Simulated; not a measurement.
# The crystal structure of Ta₃N₅

Ta₃N₅ in the orthorhombic space group Cmcm, a = 3.868 Å, b = 10.242 Å and c = 10.273 Å. Cell and atoms were relaxed with r²SCAN with rVV10 dispersion.

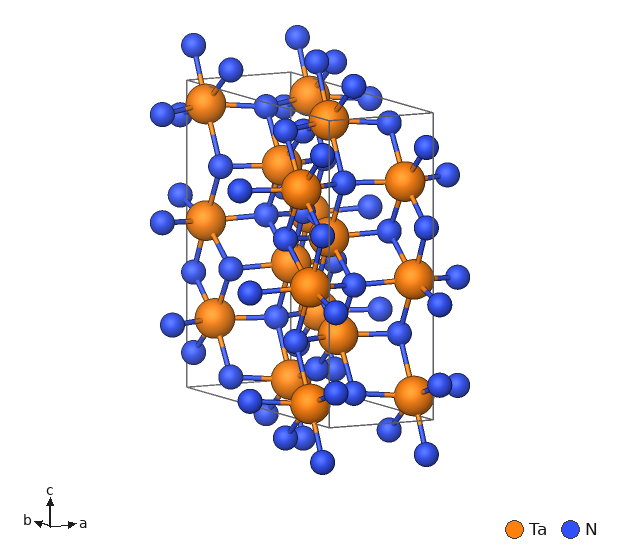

Thin lines mark the conventional cell. Atoms beyond the cell are drawn where they complete the neighbours of those inside.

Each Ta has six N neighbours, 1.94–2.26 Å away. The bonds link all atoms into one three-dimensional net.

The conventional cell holds 4 formula units in 406.9 Å³, which makes a density of 10.00 g/cm³.

Run time: 2.1 min on 8 threads of Arm Neoverse V1, shared host (cell relaxation, r2SCAN+rVV10, Ta3N5, 16 atoms, k-mesh 6×6×4, cutoff 500 eV).
